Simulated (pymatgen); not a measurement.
# CsMgPH₁₂O₁₀ in two crystal structures

CsMgPH₁₂O₁₀ is shown here in two structures: cubic F4̄3m with a = 10.031 Å, and hexagonal P6₃mc with a = 6.910 Å and c = 11.933 Å. Both X-ray powder patterns were calculated from the crystal structure from 0° to 75° for Cr Kα radiation (2.2910 Å) (kinematic theory, neutral, spherical atoms, B factors of 0.7 to 1.9 Å²). Lines under 1 % of the strongest are left out.

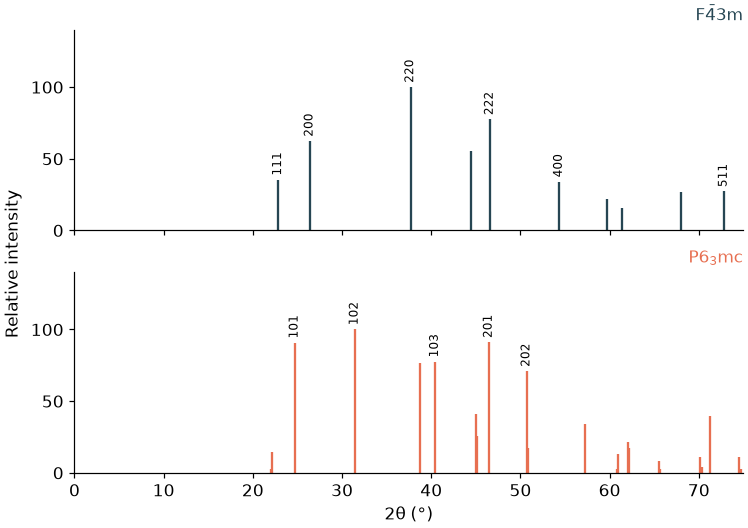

A line at 37.69° (100 %) points to F4̄3m: P6₃mc has none within 0.6° of it. A line at 31.46° (100 %) points to P6₃mc: F4̄3m has none within 0.6° of it. The F4̄3m form takes 10.1 Å³ an atom, the P6₃mc form 9.9 Å³. The simulation doesn't tell which of the two is stable.

Run times and hardware (pymatgen, X-ray powder pattern, CsMgPH12O10): 2 runs, 1.2 to 1.4 s each, on 1 thread of Arm Neoverse V2, shared host.
